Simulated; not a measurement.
# Neighbours in LuAl₂, shell by shell

LuAl₂, cubic, space group Fd3̄m (No. 227), a = 7.684 Å. The picture shows the structure after relaxing cell and atoms with r²SCAN with rVV10 dispersion.

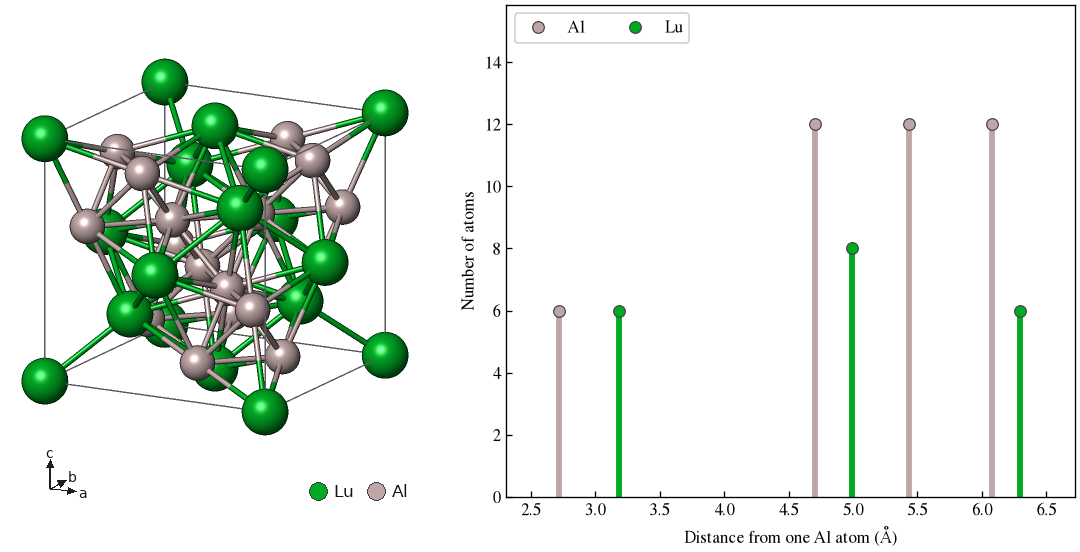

Counting outward from one Al, the atoms come in shells: 6 Al at 2.72 Å, 6 Lu at 3.19 Å, 12 Al at 4.71 Å and 8 Lu at 4.99 Å. These are the distances at which a pair distribution function of the crystal peaks. The nearest atoms are Al themselves.

| distance (Å) | element | atoms |
| --- | --- | --- |
| 2.717 | Al | 6 |
| 3.186 | Lu | 6 |
| 4.705 | Al | 12 |
| 4.991 | Lu | 8 |
| 5.433 | Al | 12 |
| 6.075 | Al | 12 |
| 6.298 | Lu | 6 |

The run says nothing on whether this crystal structure is the stable one.

Measured cost: 12 s on 8 threads of Arm Neoverse V2, shared host (cell relaxation, r2SCAN+rVV10, LuAl2, 6 atoms, k-mesh 8×8×8, cutoff 500 eV).
